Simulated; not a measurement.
# WS₂: zone-centre modes as displacements

Tungstenite (WS₂, space group R3m, No. 160). Drawn are two of the zone-centre modes. The arrows give direction and relative size of each atom's displacement. Modes computed with LDA by linear response (a plane-wave cutoff of 952 eV and 9 × 9 × 9 k-points).

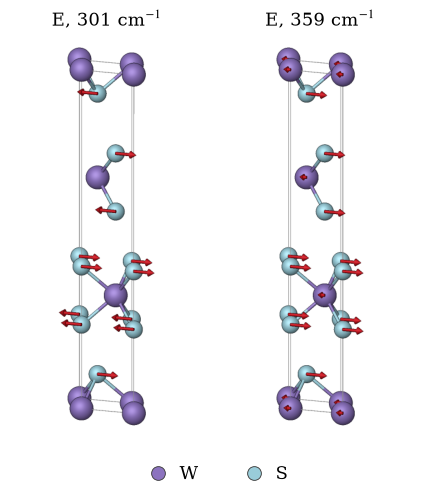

- The E mode at 301 cm⁻¹ is twofold, so the motion can also point elsewhere; in it only S atoms move.
- The E mode at 359 cm⁻¹ is twofold, so the motion can also point elsewhere; in it S has 74 % of the kinetic energy. It is active in infrared absorption and Raman scattering.
- The electric field that a polar vibration sets up near the zone centre splits off a longitudinal mode at a higher frequency, which isn't drawn here.

The run (DFPT phonons and Raman tensors, LDA, WS2, 3 atoms, k-mesh 9×9×9, cutoff 952.4 eV) took 8.9 min on 8 threads of Arm Neoverse V1, shared host.
